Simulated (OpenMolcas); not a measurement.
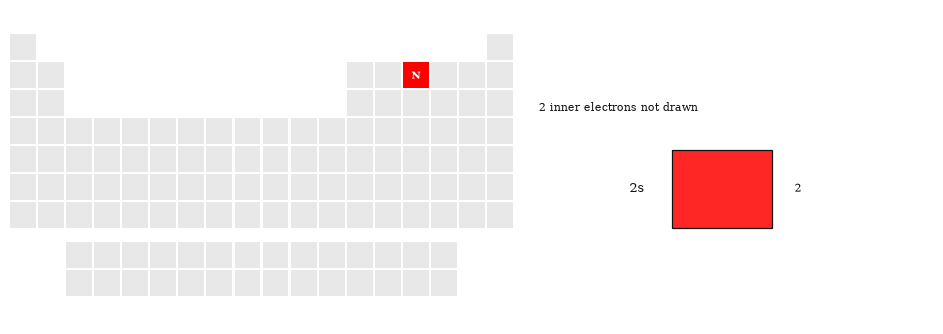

Left, the place of nitrogen in the periodic table; right, the outer shells of the leading configuration of the lowest level: a box for each of the 2l + 1 orbitals, shaded by the share of the shell that is filled, with the electron count at the right.

**Run report: N³⁺, multiconfigurational calculation**

N³⁺. Computed at this level: state-averaged MS-RASPT2, IPEA shift 0.6, sigma2 shift 0.25 hartree, closed shells 1s correlated, active space 2 electrons in the shells 2s 2p 3d; RAS3 3d with at most 2 electrons, basis ANO-RCC-VDZP, DKH4 scalar Hamiltonian, spin-orbit coupling by RASSI with atomic mean-field integrals (OpenMolcas).

**The input**
```
&GATEWAY
Coord
1

N 0.0 0.0 0.0
Basis=ANO-RCC-VDZP
Group=XYZ
NoMove
AngMom=0.0 0.0 0.0
AMFI
&SEWARD
Relativistic=R04O02
&RASSCF
FileOrb=start.orb
Symmetry=1
Spin=3
nActEl=2 0 0
Inactive=1 0
Ras2=1 3
CIRoot=3 3 1
SDav=3
CIMx=300
Iter=120 100
PrWF=0.3
OrbListing=Nothing
MaxOrb=0
Atom
>>> COPY $Project.JobIph JOBPRE
&RASSCF
FileOrb=start.orb
Symmetry=1
Spin=1
nActEl=2 0 2
Inactive=1 0
Ras2=1 3
Ras3=5 0
CIRoot=7 7 1
SDav=27
CIMx=300
Iter=120 100
PrWF=0.3
OrbListing=Nothing
MaxOrb=0
Thrs=2.0e-7 1.0e-1 5.0e-4
Atom
>>> COPY $Project.JobIph JOB001
&RASSCF
FileOrb=start.orb
Symmetry=1
Spin=3
nActEl=2 0 2
Inactive=1 0
Ras2=1 3
Ras3=5 0
CIRoot=15 15 1
SDav=18
CIMx=300
Iter=120 100
PrWF=0.3
OrbListing=Nothing
MaxOrb=0
Thrs=2.0e-7 1.0e-1 5.0e-4
Atom
CIOnly
>>> COPY $Project.JobIph JOB002
&RASSCF
FileOrb=start.orb
Symmetry=2
Spin=1
nActEl=2 0 2
Inactive=1 0
Ras2=1 3
Ras3=5 0
CIRoot=3 3 1
SDav=18
CIMx=300
Iter=120 100
PrWF=0.3
OrbListing=Nothing
MaxOrb=0
Thrs=2.0e-7 1.0e-1 5.0e-4
Atom
>>> COPY $Project.JobIph JOB003
&RASSCF
FileOrb=start.orb
Symmetry=2
Spin=3
nActEl=2 0 2
Inactive=1 0
Ras2=1 3
Ras3=5 0
CIRoot=15 15 1
SDav=18
CIMx=300
Iter=120 100
PrWF=0.3
OrbListing=Nothing
MaxOrb=0
Thrs=2.0e-7 1.0e-1 5.0e-4
Atom
CIOnly
>>> COPY $Project.JobIph JOB004
&RASSI
NrOfJobIphs=4 7 3 3 3
1 2 3 4 5 6 7
1 2 3
1 2 3
1 2 3
IphNames
JOB001
JOB002
JOB003
JOB004
EJob
SpinOrbit
DIPRint=1.0
SOCoupling=1000.0
Subsets=2
MEES
Property=10
'ANGMOM' 1 'ANGMOM' 2 'ANGMOM' 3 'MLTPL  1' 1 'MLTPL  1' 2 'MLTPL  1' 3
'AMFI' 1 'AMFI' 2 'AMFI' 3 'MLTPL  2' 6
SOProperty=3
'ANGMOM' 1 'ANGMOM' 2 'ANGMOM' 3
>>> COPY JOB001 $Project.JobIph
&CASPT2
Multistate=7 1 2 3 4 5 6 7
Frozen=0 0
IPEA=0.6
Sig2=0.25
MaxIter=60
WThr=0.0 0.3 0.05
PrWF=0.5
NoMix
>>> COPY JOB002 $Project.JobIph
&CASPT2
Multistate=3 1 2 3
Frozen=0 0
IPEA=0.6
Sig2=0.25
MaxIter=60
WThr=0.0 0.3 0.05
PrWF=0.5
NoMix
>>> COPY JOB003 $Project.JobIph
&CASPT2
Multistate=3 1 2 3
Frozen=0 0
IPEA=0.6
Sig2=0.25
MaxIter=60
WThr=0.0 0.3 0.05
PrWF=0.5
NoMix
>>> COPY JOB004 $Project.JobIph
&CASPT2
Multistate=3 1 2 3
Frozen=0 0
IPEA=0.6
Sig2=0.25
MaxIter=60
WThr=0.0 0.3 0.05
PrWF=0.5
NoMix
```

The file start.orb holds starting orbitals from an earlier step. A driver script formed the levels outside the program, from RASSI's spin-orbit matrix and the CASPT2 energies (for multi-state variants, the effective Hamiltonian), averaged over the components of each term or state. The log and the time are those of the CASPT2 step.

Run as:
```bash
OMP_NUM_THREADS=1 MOLCAS_MEM=2252 MOLCAS_PROJECT=a pymolcas a.inp > a.log  # once for each step of the input, in one work folder
```

**The program's output (extracts)**
```
--- CASPT2 ---
Orbital specifications:
      -----------------------

      Symmetry species                           1   2
                                                ag  au
      Frozen orbitals                            0   0
      Inactive orbitals                          1   0
      Active orbitals                            6   3
      Secondary orbitals                         1   3
      Deleted orbitals                           0   0
      Number of basis functions                  8   6
Type of calculation                        MS-CASPT2
      Fock operator                              state-specific
      IPEA shift                                 0.60
      Real shift                                 0.00
      Imaginary shift                            0.00
      Sigma^2 regularizer                        0.25
      The input orbitals will be transformed to quasi-canonical
Reference energy:         -51.1885233607
      E2 (Non-variational):      -0.0022917273
      Shift correction:           0.0000000001
      E2 (Variational):          -0.0022917272
      Total energy:             -51.1908150879
      Residual norm:              0.0000000104
      Reference weight:           0.99966
      Contributions to the CASPT2 correlation energy
      Active & Virtual Only:         -0.0009227412
      One Inactive Excited:          -0.0010352764
      Two Inactive Excited:          -0.0003337097
Reference energy:         -50.3166150641
      E2 (Non-variational):      -0.0029810019
      Shift correction:           0.0000000010
      E2 (Variational):          -0.0029810009
      Total energy:             -50.3195960650
      Residual norm:              0.0000001196
      Reference weight:           0.99943
      Contributions to the CASPT2 correlation energy
      Active & Virtual Only:         -0.0014332768
      One Inactive Excited:          -0.0009207215
      Two Inactive Excited:          -0.0006270037
::    CASPT2 Root  1     Total energy:    -51.19081509
::    CASPT2 Root  2     Total energy:    -50.31959607
::    CASPT2 Root  3     Total energy:    -50.31959582
::    CASPT2 Root  4     Total energy:    -50.31959676
::    CASPT2 Root  5     Total energy:    -50.31959684
::    CASPT2 Root  6     Total energy:    -50.31959519
::    CASPT2 Root  7     Total energy:    -50.08953450
::    MS-CASPT2 Root  1     Total energy:    -51.19081911
::    MS-CASPT2 Root  2     Total energy:    -50.31959836
::    MS-CASPT2 Root  3     Total energy:    -50.31959717
::    MS-CASPT2 Root  4     Total energy:    -50.31959709
::    MS-CASPT2 Root  5     Total energy:    -50.31959533
::    MS-CASPT2 Root  6     Total energy:    -50.31959274
::    MS-CASPT2 Root  7     Total energy:    -50.08953047
--- CASPT2 ---
Orbital specifications:
      -----------------------

      Symmetry species                           1   2
                                                ag  au
      Frozen orbitals                            0   0
      Inactive orbitals                          1   0
      Active orbitals                            6   3
      Secondary orbitals                         1   3
      Deleted orbitals                           0   0
      Number of basis functions                  8   6
Type of calculation                        MS-CASPT2
      Fock operator                              state-specific
      IPEA shift                                 0.60
      Real shift                                 0.00
      Imaginary shift                            0.00
      Sigma^2 regularizer                        0.25
      The input orbitals will be transformed to quasi-canonical
Reference energy:         -50.3808836477
      E2 (Non-variational):      -0.0036776331
      Shift correction:          -0.0000000034
      E2 (Variational):          -0.0036776365
      Total energy:             -50.3845612842
      Residual norm:              0.0000006635
      Reference weight:           0.99908
      Contributions to the CASPT2 correlation energy
      Active & Virtual Only:         -0.0014993262
      One Inactive Excited:          -0.0015475092
      Two Inactive Excited:          -0.0006307977
Reference energy:         -50.3808836477
      E2 (Non-variational):      -0.0036776344
      Shift correction:          -0.0000000034
      E2 (Variational):          -0.0036776378
      Total energy:             -50.3845612855
      Residual norm:              0.0000006635
      Reference weight:           0.99908
      Contributions to the CASPT2 correlation energy
      Active & Virtual Only:         -0.0014993271
      One Inactive Excited:          -0.0015475096
      Two Inactive Excited:          -0.0006307977
::    CASPT2 Root  1     Total energy:    -50.38456128
::    CASPT2 Root  2     Total energy:    -50.38456129
::    CASPT2 Root  3     Total energy:    -50.38456128
::    MS-CASPT2 Root  1     Total energy:    -50.38456129
::    MS-CASPT2 Root  2     Total energy:    -50.38456128
::    MS-CASPT2 Root  3     Total energy:    -50.38456128
--- CASPT2 ---
Orbital specifications:
      -----------------------

      Symmetry species                           1   2
                                                ag  au
      Frozen orbitals                            0   0
      Inactive orbitals                          1   0
      Active orbitals                            6   3
      Secondary orbitals                         1   3
      Deleted orbitals                           0   0
      Number of basis functions                  8   6
Type of calculation                        MS-CASPT2
      Fock operator                              state-specific
      IPEA shift                                 0.60
      Real shift                                 0.00
      Imaginary shift                            0.00
      Sigma^2 regularizer                        0.25
      The input orbitals will be transformed to quasi-canonical
Reference energy:         -50.5779186839
      E2 (Non-variational):      -0.0032145491
      Shift correction:           0.0000000001
      E2 (Variational):          -0.0032145490
      Total energy:             -50.5811332330
      Residual norm:              0.0000000117
      Reference weight:           0.99949
      Contributions to the CASPT2 correlation energy
      Active & Virtual Only:         -0.0014729697
      One Inactive Excited:          -0.0013195842
      Two Inactive Excited:          -0.0004219952
Reference energy:         -50.5779186839
      E2 (Non-variational):      -0.0032145491
      Shift correction:           0.0000000001
      E2 (Variational):          -0.0032145490
      Total energy:             -50.5811332329
      Residual norm:              0.0000000117
      Reference weight:           0.99949
      Contributions to the CASPT2 correlation energy
      Active & Virtual Only:         -0.0014729695
      One Inactive Excited:          -0.0013195844
      Two Inactive Excited:          -0.0004219952
::    CASPT2 Root  1     Total energy:    -50.58113323
::    CASPT2 Root  2     Total energy:    -50.58113323
::    CASPT2 Root  3     Total energy:    -50.58113323
::    MS-CASPT2 Root  1     Total energy:    -50.58113323
::    MS-CASPT2 Root  2     Total energy:    -50.58113323
::    MS-CASPT2 Root  3     Total energy:    -50.58113323
--- CASPT2 ---
Orbital specifications:
      -----------------------

      Symmetry species                           1   2
                                                ag  au
      Frozen orbitals                            0   0
      Inactive orbitals                          1   0
      Active orbitals                            6   3
      Secondary orbitals                         1   3
      Deleted orbitals                           0   0
      Number of basis functions                  8   6
Type of calculation                        MS-CASPT2
      Fock operator                              state-specific
      IPEA shift                                 0.60
      Real shift                                 0.00
      Imaginary shift                            0.00
      Sigma^2 regularizer                        0.25
      The input orbitals will be transformed to quasi-canonical
Reference energy:         -50.8780411471
      E2 (Non-variational):      -0.0050843934
      Shift correction:          -0.0000000035
      E2 (Variational):          -0.0050843969
      Total energy:             -50.8831255440
      Residual norm:              0.0000008306
      Reference weight:           0.99809
      Contributions to the CASPT2 correlation energy
      Active & Virtual Only:         -0.0034040552
      One Inactive Excited:          -0.0012626302
      Two Inactive Excited:          -0.0004177080
Reference energy:         -50.8780411471
      E2 (Non-variational):      -0.0050843071
      Shift correction:          -0.0000000035
      E2 (Variational):          -0.0050843106
      Total energy:             -50.8831254577
      Residual norm:              0.0000008306
      Reference weight:           0.99809
      Contributions to the CASPT2 correlation energy
      Active & Virtual Only:         -0.0034040541
      One Inactive Excited:          -0.0012625451
      Two Inactive Excited:          -0.0004177078
::    CASPT2 Root  1     Total energy:    -50.88312554
::    CASPT2 Root  2     Total energy:    -50.88312546
::    CASPT2 Root  3     Total energy:    -50.88312545
::    MS-CASPT2 Root  1     Total energy:    -50.88312554
::    MS-CASPT2 Root  2     Total energy:    -50.88312546
::    MS-CASPT2 Root  3     Total energy:    -50.88312545
```

**Spin-orbit levels, grouped by J and assigned**

| Configuration | Level | E (cm⁻¹) | LS purity (%) | Landé g |
| --- | --- | --- | --- | --- |
| 2s² | ¹S₀ | 0 | 100 | – |
| 2s 2p | ³P°₀ | 67,400 | 100 | – |
| 2s 2p | ³P°₁ | 67,470 | 100 | 1.501 |
| 2s 2p | ³P°₂ | 67,590 | 100 | 1.501 |
| 2s 2p | ¹P°₁ | 133,800 | 100 | 1.000 |
| 2p² | ³P₀ | 176,800 | 100 | – |
| 2p² | ³P₁ | 176,900 | 100 | 1.501 |
| 2p² | ³P₂ | 177,000 | 100 | 1.501 |
| 2p² | ¹D₂ | 191,200 | 100 | 1.000 |
| 2p² | ¹S₀ | 241,700 | 100 | – |

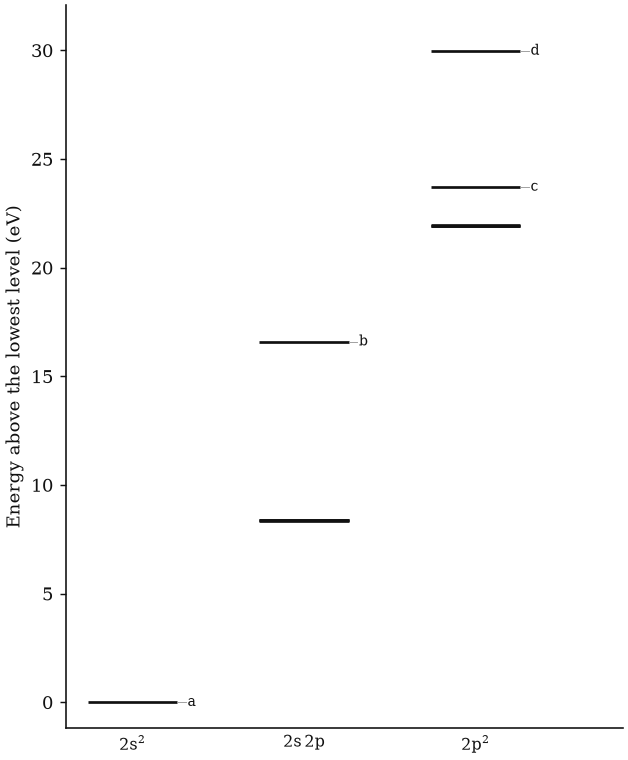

The lowest computed levels of N³⁺, 4 of them lettered. a: 2s² ¹S₀ at 0; b: 2s 2p ¹P°₁ at 16.6 eV; c: 2p² ¹D₂ at 23.7 eV; d: 2p² ¹S₀ at 30.0 eV.

**Key numbers**

```tsv
quantity	value
outcome	converged
lowest level	2s² ¹S₀
first excited level	2s 2p ³P°₀, 67,405 cm⁻¹ (measured: 67,209)
energy of the lowest spin-free term	−51.19082 hartree
energy of the lowest spin-orbit level	−51.19082 hartree
CASPT2 correlation energy	−0.0023 hartree
largest spread among components of a term	1.2 cm⁻¹
lowest reference weight	0.992
hardware	1 thread of Arm Neoverse V2, 24 GiB of memory available, shared host
wall time	3.4 s
```

**Remarks**

Caveats: extra active shells serve correlation only, their own levels not computed; small basis contracted for the neutral atom, rough for a high charge; only configurations of the active space are included.
